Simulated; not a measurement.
# Al2O3 (Corundum): the dielectric response by several routes

How strongly does Al2O3 (Corundum) screen? Routes: perturbation theory and the RPA step of G0W0.

Main program and level: unnamed code; linear response on PBE, plane waves, PAW.

**What was measured.**

- ε∞ 3.068: E perpendicular to c (ordinary); generalized spectroscopic ellipsometry; 300 K; bulk crystal (polished m-plane sapphire substrate) (“Anisotropic dielectric functions, band-to-band transitions, and critical points in alpha-Ga2O3”, 2021, arxiv:2101.06595).

- ε∞ 3: high-frequency dielectric constant, planar response; infrared reflectance with oscillator fit; bulk crystal (bare r-plane substrate) (“A Controllable and Highly Propagative Hybrid Surface Plasmon-Phonon Polariton in a CdZnO-based Two-Interface System”, 2019, arxiv:1905.08660).

- ε∞ 3.042: E parallel to c (extraordinary); generalized spectroscopic ellipsometry; 300 K; bulk crystal (polished m-plane sapphire substrate) (“Anisotropic dielectric functions, band-to-band transitions, and critical points in alpha-Ga2O3”, 2021, arxiv:2101.06595).

Report form: the programs' logs are mostly left out.

## Step 1: Set-up

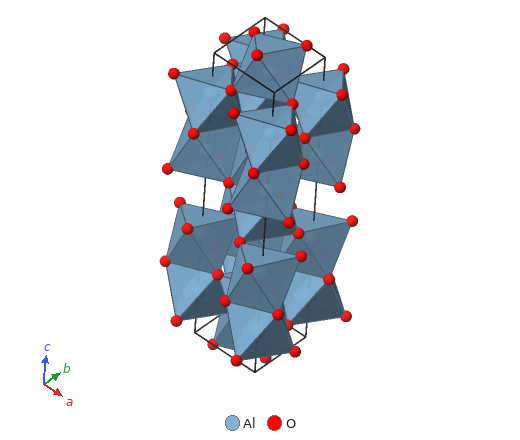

The cell as given, slightly off an axis (aluminium light blue, oxygen red). This picture shows the conventional cell, with its axes. Some periodic images of atoms are drawn too.

The cell and positions come from the Crystallography Open Database and are kept as given unless a step says otherwise. The default PAW set here is soft_2. Its files were made with PBE.

## Step 2: Response to a homogeneous field

The response to a uniform field gives ε∞, a yardstick for the screening that GW builds on its mesh.

This step: dielectric response by perturbation theory, PBE, plane waves, PAW.

input.yaml

```yaml
crystal:
  lattice:
    - [2.38025, 1.3742379782, 4.3318666667]
    - [-2.38025, 1.3742379782, 4.3318666667]
    - [0.0, -2.7484759565, 4.3318666667]
  atoms:
    - { symbol: Al, position: [0.35216, 0.35216, 0.35216] }
    - { symbol: Al, position: [0.14784, 0.14784, 0.14784] }
    - { symbol: Al, position: [0.64784, 0.64784, 0.64784] }
    - { symbol: Al, position: [0.85216, 0.85216, 0.85216] }
    - { symbol: O, position: [0.55668, 0.94332, 0.25] }
    - { symbol: O, position: [0.25, 0.55668, 0.94332] }
    - { symbol: O, position: [0.94332, 0.25, 0.55668] }
    - { symbol: O, position: [0.44332, 0.05668, 0.75] }
    - { symbol: O, position: [0.75, 0.44332, 0.05668] }
    - { symbol: O, position: [0.05668, 0.75, 0.44332] }
kpoints:
  mp_grid: { grid: [6, 6, 6] }
hamiltonian:
  xc: pbe
scf:
  occupations: { method: fixed }
dielectric: {}
```

The run is started by

```console
dft run input.yaml --threads 3 --pin off --max-ram 64512MiB --backend cuda --events-out ev --progress --plain --runs-dir out --devices 1 --max-vram 24GiB  # rebuilt from the run's record
```

It took 14 s on 1 × NVIDIA H100 80GB HBM3 (shared by 3 runs) with 3 threads of AMD EPYC 7R13 (Zen 3), shared host; peak memory 1.5 GiB; 30 s of CPU time.

One over ε∞ averages 0.31, somewhat over the quarter of exact exchange in PBE0.

High-frequency dielectric tensor:

```
3.25 0.00 0.00
0.00 3.25 0.00
0.00 0.00 3.22
```

Born effective charge (e), principal values of the symmetric part by kind of site:

```
atom  atoms with these values    low  middle   high   mean
 Al1                        4   2.95    2.98   2.98   2.97
  O5                        6  -2.25   -2.09  -1.61  -1.98
```

In full for O5:

```
-2.09  0.00  0.00
 0.00 -1.89  0.27
 0.00  0.36 -1.97
```

## Step 3: RPA screening from the G0W0 run

Now the one-shot GW correction: screening in the RPA, then the self-energy of the levels asked for.

This step: G0W0 on PBE, plane waves, PAW.

Edit input.yaml of step 2 so:

```diff
@@ -17,3 +17,3 @@
 kpoints:
-  mp_grid: { grid: [6, 6, 6] }
+  mp_grid: { grid: [4, 4, 4] }
 hamiltonian:
@@ -22,2 +22,7 @@
   occupations: { method: fixed }
-dielectric: {}
+gw:
+  n_empty_bands: 354
+  ecut_chi: 150.0
+  qp_bands: [v3, c3]
+  qp_kpoints: band_edges
+  screening: { model: contour_deformation }
```

The job ended after 19 s (1 × NVIDIA H100 80GB HBM3 (shared by 3 runs) with 3 threads; peak memory 1.5 GiB; 29 s of CPU time).

Numbers from this step:

* bands summed: 378
* RPA ε∞ on this mesh (eigenvalues): 3.063, 3.091, 3.091
* plane waves in the screening matrix: 339
* G0W0 gap on the mesh: 8.912 eV
* k of the valence top: 0, 0, 0
* k of the conduction bottom: 0, 0, 0
* starting gap on the mesh: 6.217 eV
* least direct G0W0 gap on the computed points: 8.912 eV

The gap on the mesh goes from 6.22 eV to 8.91 eV, a correction of +2.69 eV. Between the two edge states, bare exchange in place of the xc potential would open the gap by 10.78 eV, and correlation takes back 8.08 eV.

Mean over the mesh in bins of 0.25 1/Å. The static inverse dielectric function, diagonal by length of q+G:

```
length of q+G (Å⁻¹)  static inverse dielectric function, diagonal
               0.36                                         0.346
               1.01                                         0.438
               1.50                                         0.529
               2.26                                         0.665
               3.01                                         0.779
               3.49                                         0.832
               4.26                                         0.889
               5.00                                         0.929
               5.50                                         0.950
               6.20                                         0.970
```

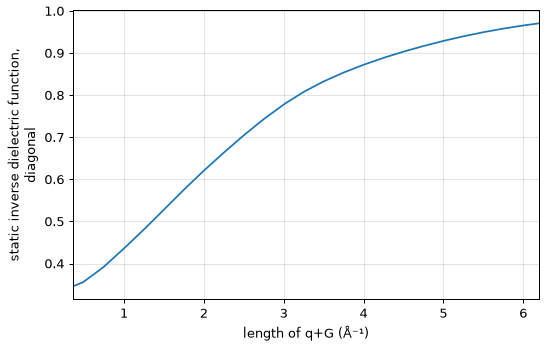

Static inverse dielectric function, diagonal against length of q+G.

## Step 4: The values together

Times are wall times on 1 × NVIDIA H100 80GB HBM3 (shared by 3 runs) with 3 threads of AMD EPYC 7R13 (Zen 3), shared host, good to a factor of about two.

```
                                          method   mesh  ε∞, low  middle  high  mean  time
perturbation theory (local fields and xc kernel)  6×6×6     3.22    3.25  3.25  3.24  14 s
           RPA with local fields, on the GW mesh  4×4×4     3.06    3.09  3.09  3.08  19 s
```

## Step 5: Results

```
perturbation theory (local fields and xc kernel) : 3.22, 3.25, 3.25
RPA with local fields, on the GW mesh            : 3.06, 3.09, 3.09
```

Mean Born effective charge: Al1 2.97, O5 -1.98 e. The RPA values on the 4×4×4 mesh average 0.95 times those of perturbation theory (means 3.08 and 3.24). Without the xc kernel RPA should lie a little lower, as the mean does. Against experiment, the principal values 3.22 and 3.25 of the first method stand beside the measured 3.068 (E perpendicular to c (ordinary), 2021), 3 (high-frequency dielectric constant, planar response, 2019) and 3.042 (E parallel to c (extraordinary), 2021); the mean is +7 % off. PBE usually puts the gap too low, which tends to raise ε∞. Ions are clamped, so the lattice part of the static constant is not in these numbers.

[Paths, hosts, dates, memory and timing lines, banners, echoed tables and standing remarks are left out of the program output.]

[Logs are printed without paths, hosts, clocks, repeated set-up lines and the standing remarks that a program may print on its own settings, such as how far it seeks lower states.]

[Runs of the session that timed out or met a known fault of the program may be left out.]

[Cells called generated may have been cut or substituted from an entry of the Crystallography Open Database or the Materials Project.]

[Hosts, paths, dates, database ids (printed as entryN), source tags and the programs' standing remarks are cut or masked in the printed files.]
